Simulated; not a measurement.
# ClFH₄O₂Si₂: a spread of methods and bases, part 2 of 2

Gaussian basis; the settings change from run to run.

## (7) CCSD(T)/def2-mTZVPP

Set apart from the defaults: atoms shaken by 0.08 Å, relativity set to none, 1 DIIS vectors.

File in.yaml:

```yaml
crystal:
  periodic: [false, false, false]
  atoms:
    - {symbol: O, position_ang: [-0.546376, 0.256208, -1.929279]}
    - {symbol: Si, position_ang: [-0.388051, -0.839079, -0.933998]}
    - {symbol: F, position_ang: [0.473262, -2.011643, -1.307043]}
    - {symbol: Si, position_ang: [0.574288, 0.152272, 0.982864]}
    - {symbol: O, position_ang: [-0.408782, 0.857473, 1.944741]}
    - {symbol: Cl, position_ang: [1.940578, 1.102514, 0.347001]}
    - {symbol: H, position_ang: [0.403325, 0.887213, -2.106811]}
    - {symbol: H, position_ang: [-1.956245, -1.348644, -0.681956]}
    - {symbol: H, position_ang: [1.180633, -1.018096, 2.022285]}
    - {symbol: H, position_ang: [-0.923086, 1.459139, 1.580689]}
basis:
  gaussian: {orbitals: def2-mTZVPP}
hamiltonian: {xc: {name: HF}, pseudopotentials: {relativity: none}}
correlation: {method: ccsd_t, diis_vectors: 1}
```

Command:

```
$ dft run in.yaml --threads 4 --pin off --events-out ev --progress --plain --max-ram 10444MiB
```

The program printed (excerpt; [...] marks lines left out):

```text
Functional definition: HF
  name "HF"
  cite "Fock, Z. Phys. 61, 126 (1930) doi:10.1007/BF01340294"
  parent pbe
[...]
1568 factors; integrals over basis functions are off by at most 1.3e-3 eV
[...]
mean field -35077.28007129 eV, -1289.0662663856 hartree, gradient 2.7e-6 eV, S^2 0.000000; 0 other end points of the search recorded, 0 dependent functions left out
18 core orbitals not correlated: weight in the atoms' cores, before any rotation towards them, 1.000 or more for the frozen orbitals, at most 0.000 for the correlated occupied ones
reference -35077.28007129 eV, -1289.0662663856 hartree; 19, 19 occupied and 136, 136 virtual orbitals, 1568 factors
second order -26.63697166 eV of doubles, -0.00000000 eV of singles
cycle   1  -26.88688712 eV  change   -2.5e-1 eV  update   1.2e-1
[...]
cycle  12  -27.65323751 eV  change   -3.3e-5 eV  update   2.2e-5
perturbative correction -0.85798119 eV, -0.0315302273 hartree
Total energy: -35105.79129000 eV, -1290.1140343473 hartree
```

Wall time 57 s (4 threads of Arm Neoverse V1, shared host); peak memory 1.6 GiB.

T1 0.013.

## (8) wB97X/def2-TZVP

This run has a point charge of 1.00 e beside it.

File in.yaml:

```yaml
crystal:
  periodic: [false, false, false]
  atoms:
    - {symbol: O, position_ang: [-0.529422, 0.315363, -1.989263]}
    - {symbol: Si, position_ang: [-0.482937, -0.845666, -0.839560]}
    - {symbol: F, position_ang: [0.402431, -2.092897, -1.308585]}
    - {symbol: Si, position_ang: [0.542880, 0.061082, 1.075040]}
    - {symbol: O, position_ang: [-0.467689, 0.955365, 2.003561]}
    - {symbol: Cl, position_ang: [2.026429, 1.257965, 0.246349]}
    - {symbol: H, position_ang: [0.257193, 0.858036, -2.089613]}
    - {symbol: H, position_ang: [-1.875763, -1.320379, -0.684326]}
    - {symbol: H, position_ang: [1.201450, -0.881164, 2.003686]}
    - {symbol: H, position_ang: [-0.991572, 1.641096, 1.585611]}
basis:
  gaussian: {orbitals: def2-TZVP, point_charges: [{charge: 1.00, position_ang: [5.650, -0.961, 0.838]}]}
hamiltonian: {xc: {name: wB97X}}
output: {forces: true}
```

The command is unchanged.

The program printed (excerpt; [...] marks lines left out):

```text
Functional definition: wB97X
  name "wB97X"
  cite "Chai & Head-Gordon, J. Chem. Phys. 128, 084106 (2008) doi:10.1063/1.2834918"
  cite "Becke, J. Chem. Phys. 107, 8554 (1997) doi:10.1063/1.475007"
[...]
  # The coefficients of nought are those of the uniform gas.
[...]
      + exact_x_lr(omega)
[...]
      + integral(e_c_pw_opposite_spin*poly(b97_u_opposite, 1, cos1, cos2, cos3, cos4))
1401 factors; their error is unknown
308 factors; integrals over basis functions are off by at most 3.0e-5 eV
[...]
mean field -35162.19140168 eV, -1292.1867002223 hartree, gradient 1.4e-5 eV, S^2 0.000000; 0 other end points of the search recorded, 0 dependent functions left out
[...]
reference -35162.19136715 eV, -1292.1866989534 hartree; 37, 37 occupied and 191, 191 virtual orbitals, 1401 factors
Total energy: -35162.19136715 eV, -1292.1866989534 hartree
Atom 0 at    -0.529422     0.315363    -1.989263 Å, force     0.238764    -0.003883     0.194706 eV/Å
Atom 1 at    -0.482937    -0.845666    -0.839560 Å, force    -0.530524     0.013213    -0.168079 eV/Å
Atom 2 at     0.402431    -2.092897    -1.308585 Å, force     0.238390    -0.079816     0.036383 eV/Å
Atom 3 at     0.542880     0.061082     1.075040 Å, force    -0.650070    -0.120884     0.212608 eV/Å
Atom 4 at    -0.467689     0.955365     2.003561 Å, force     0.308491    -0.099334    -0.234332 eV/Å
Atom 5 at     2.026429     1.257965     0.246349 Å, force     0.409237     0.081750    -0.025684 eV/Å
Atom 6 at     0.257193     0.858036    -2.089613 Å, force    -0.112496     0.037281    -0.119210 eV/Å
Atom 7 at    -1.875763    -1.320379    -0.684326 Å, force     0.173458     0.051986     0.080859 eV/Å
Atom 8 at     1.201450    -0.881164     2.003686 Å, force     0.094004     0.046047    -0.040420 eV/Å
Atom 9 at    -0.991572     1.641096     1.585611 Å, force    -0.083378     0.024297     0.077184 eV/Å
Dipole moment:    -0.491155     0.283760     0.019417 e Å
```

It took 11 s on 4 threads of Arm Neoverse V1, shared host; peak memory 0.84 GiB.

Largest force 0.695 eV/Å, dipole 2.73 D.

## (9) r2SCANh/def2-SVPD

Options: coordinates scaled by 1.25, a point charge of 0.50 e beside it, D3(BJ) with three-body dispersion, the search for lower states set to light.

File in.yaml:

```yaml
crystal:
  periodic: [false, false, false]
  atoms:
    - {symbol: O, position_ang: [-0.661778, 0.394204, -2.486578]}
    - {symbol: Si, position_ang: [-0.603672, -1.057083, -1.049450]}
    - {symbol: F, position_ang: [0.503039, -2.616122, -1.635731]}
    - {symbol: Si, position_ang: [0.678599, 0.076353, 1.343800]}
    - {symbol: O, position_ang: [-0.584611, 1.194206, 2.504451]}
    - {symbol: Cl, position_ang: [2.533036, 1.572456, 0.307936]}
    - {symbol: H, position_ang: [0.321491, 1.072545, -2.612016]}
    - {symbol: H, position_ang: [-2.344704, -1.650474, -0.855408]}
    - {symbol: H, position_ang: [1.501813, -1.101455, 2.504607]}
    - {symbol: H, position_ang: [-1.239465, 2.051371, 1.982014]}
basis:
  gaussian: {orbitals: def2-SVPD, point_charges: [{charge: 0.50, position_ang: [6.887, 0.327, -0.211]}]}
hamiltonian: {xc: {name: r2SCANh}, dispersion: d3bjatm}
scf: {lower_state_search: light}
output: {forces: true}
```

The command is unchanged.

The program printed (excerpt; [...] marks lines left out):

```text
Functional definition: r2SCANh
  name "r2SCANh"
  cite "Bursch, Neugebauer, Ehlert & Grimme, J. Chem. Phys. 156, 134105 (2022) doi:10.1063/5.0086040"
  cite "Furness, Kaplan, Ning, Perdew & Sun, J. Phys. Chem. Lett. 11, 8208 (2020) doi:10.1021/acs.jpclett.0c02405"
  cite "Furness, Kaplan, Ning, Perdew & Sun, J. Phys. Chem. Lett. 11, 9248 (2020) doi:10.1021/acs.jpclett.0c03077"
  parent r2scan
[...]
1543 factors; their error is unknown
[...]
mean field -35131.09285666 eV, -1291.0438497723 hartree, gradient 3.0e-5 eV, S^2 0.000000; 0 other end points of the search recorded, 0 dependent functions left out
[...]
reference -35131.09287563 eV, -1291.0438504695 hartree; 37, 37 occupied and 139, 139 virtual orbitals, 1543 factors
Total energy: -35131.17997279 eV, -1291.0470512311 hartree
Atom 0 at    -0.661778     0.394204    -2.486578 Å, force     4.283112    -0.083329     2.406976 eV/Å
Atom 1 at    -0.603672    -1.057083    -1.049450 Å, force     0.620131    -0.163491    -2.725249 eV/Å
Atom 2 at     0.503039    -2.616122    -1.635731 Å, force    -2.565006     3.710590     1.440472 eV/Å
Atom 3 at     0.678599     0.076353     1.343800 Å, force    -0.641903     1.480357     1.503483 eV/Å
Atom 4 at    -0.584611     1.194206     2.504451 Å, force    -0.234842     1.369433    -4.485092 eV/Å
Atom 5 at     2.533036     1.572456     0.307936 Å, force    -1.967173    -1.630390     1.091311 eV/Å
Atom 6 at     0.321491     1.072545    -2.612016 Å, force    -4.440426    -3.535184     0.996278 eV/Å
Atom 7 at    -2.344704    -1.650474    -0.855408 Å, force     2.976887     0.986383    -0.400158 eV/Å
Atom 8 at     1.501813    -1.101455     2.504607 Å, force    -1.362353     2.066595    -1.847266 eV/Å
Atom 9 at    -1.239465     2.051371     1.982014 Å, force     3.384933    -4.215202     2.015168 eV/Å
Dipole moment:    -0.798359     0.020006     0.304829 e Å
```

Wall time 7.5 s (4 threads of Arm Neoverse V1, shared host); peak memory 0.57 GiB.

Largest force 5.769 eV/Å, dipole 4.11 D.

## (10) PBE0-DH/6-31++G**

This run has the search for lower states set to full.

File in.yaml:

```yaml
crystal:
  periodic: [false, false, false]
  atoms:
    - {symbol: O, position_ang: [-0.529422, 0.315363, -1.989263]}
    - {symbol: Si, position_ang: [-0.482937, -0.845666, -0.839560]}
    - {symbol: F, position_ang: [0.402431, -2.092897, -1.308585]}
    - {symbol: Si, position_ang: [0.542880, 0.061082, 1.075040]}
    - {symbol: O, position_ang: [-0.467689, 0.955365, 2.003561]}
    - {symbol: Cl, position_ang: [2.026429, 1.257965, 0.246349]}
    - {symbol: H, position_ang: [0.257193, 0.858036, -2.089613]}
    - {symbol: H, position_ang: [-1.875763, -1.320379, -0.684326]}
    - {symbol: H, position_ang: [1.201450, -0.881164, 2.003686]}
    - {symbol: H, position_ang: [-0.991572, 1.641096, 1.585611]}
basis:
  gaussian: {orbitals: "6-31++G**"}
hamiltonian: {xc: {name: PBE0-DH}}
scf: {lower_state_search: full}
output: {forces: true}
```

The command is unchanged.

The program printed (excerpt; [...] marks lines left out):

```text
Functional definition: PBE0-DH
  name "PBE0-DH"
  cite "Brémond & Adamo, J. Chem. Phys. 135, 024106 (2011) doi:10.1063/1.3604569"
  cite "Perdew, Burke & Ernzerhof, Phys. Rev. Lett. 77, 3865 (1996) doi:10.1103/PhysRevLett.77.3865"
[...]
1279 factors; integrals over basis functions are off by at most 1.4e-3 eV
[...]
mean field -35134.54527805 eV, -1291.1707239181 hartree, gradient 2.3e-6 eV, S^2 0.000000; 0 other end points of the search recorded, 0 dependent functions left out
18 core orbitals not correlated: weight in the atoms' cores, before any rotation towards them, 1.000 or more for the frozen orbitals, at most 0.000 for the correlated occupied ones
reference -35134.54532690 eV, -1291.1707257134 hartree; 19, 19 occupied and 113, 113 virtual orbitals, 1279 factors
second order -28.88520629 eV of doubles, -0.00000000 eV of singles
[...]
Total energy: -35138.15597769 eV, -1291.3034146824 hartree
Atom 0 at    -0.529422     0.315363    -1.989263 Å, force     0.135295     0.327052    -0.208704 eV/Å
Atom 1 at    -0.482937    -0.845666    -0.839560 Å, force    -0.491414     0.153661     0.486550 eV/Å
Atom 2 at     0.402431    -2.092897    -1.308585 Å, force     0.345668    -0.457193    -0.151503 eV/Å
Atom 3 at     0.542880     0.061082     1.075040 Å, force     0.275617    -0.399303    -0.151749 eV/Å
Atom 4 at    -0.467689     0.955365     2.003561 Å, force    -0.277705     0.290695     0.063640 eV/Å
Atom 5 at     2.026429     1.257965     0.246349 Å, force     0.010200     0.032929     0.008777 eV/Å
Atom 6 at     0.257193     0.858036    -2.089613 Å, force    -0.101326    -0.031418    -0.058599 eV/Å
Atom 7 at    -1.875763    -1.320379    -0.684326 Å, force     0.137028     0.049026     0.005844 eV/Å
Atom 8 at     1.201450    -0.881164     2.003686 Å, force    -0.056905     0.078297    -0.097438 eV/Å
Atom 9 at    -0.991572     1.641096     1.585611 Å, force     0.023543    -0.043746     0.103181 eV/Å
Dipole moment:    -0.226300     0.216235     0.082888 e Å
```

It took 10 s on 4 threads of Arm Neoverse V1, shared host; peak memory 0.54 GiB.

Largest force 0.708 eV/Å, dipole 1.56 D.

## (11) All runs side by side

```
              level  charge  multiplicity               geometry  functions  energy (eV)   time
 revPBE/def2-mTZVPP       0             1                relaxed        173   -35155.714  3.9 s
  revPBE/def2-mTZVP       0             1                relaxed        145   -35155.139  1.8 s
    LC-wPBE/pcseg-2       0             3                 shaken        248   -35143.861   41 s
   revPBE/6-31++G**       1             2                relaxed        150   -35141.258  4.4 s
    SVWN5/def2-TZVP       0             1                relaxed        228   -35014.330  2.1 s
CCSD(T)/def2-mTZVPP       0             1                 shaken        173   -35105.791   57 s
    wB97X/def2-TZVP       0             1  relaxed, point charge        228   -35162.191   11 s
  r2SCANh/def2-SVPD       0             1   scaled, point charge        176   -35131.180  7.5 s
  PBE0-DH/6-31++G**       0             1                relaxed        150   -35138.156   10 s
```

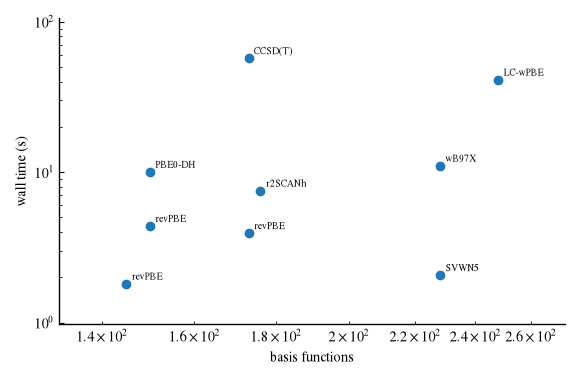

Wall time against the number of basis functions (shared host).

## (12) Results

The summary covers parts 1 to 2.

```
                                         quantity                      value
                                             runs                          9
                                         quickest   revPBE/def2-mTZVP, 1.8 s
                                          slowest  CCSD(T)/def2-mTZVPP, 57 s
spread of total energies, same state and geometry                   141.4 eV
                  dipole, same state and geometry             1.56 to 1.62 D
```

**Reading.** Run time spans a factor of 32, from revPBE/def2-mTZVP to CCSD(T)/def2-mTZVPP. The jobs differ in tasks and options as well as level. The totals spread over 141 eV; they can't be compared across methods or bases. At the PBE0-D4/def2-TZVP geometry and in the same state, runs without warnings or point charges leave forces up to 0.72 eV/Å (SVWN5/def2-TZVP).
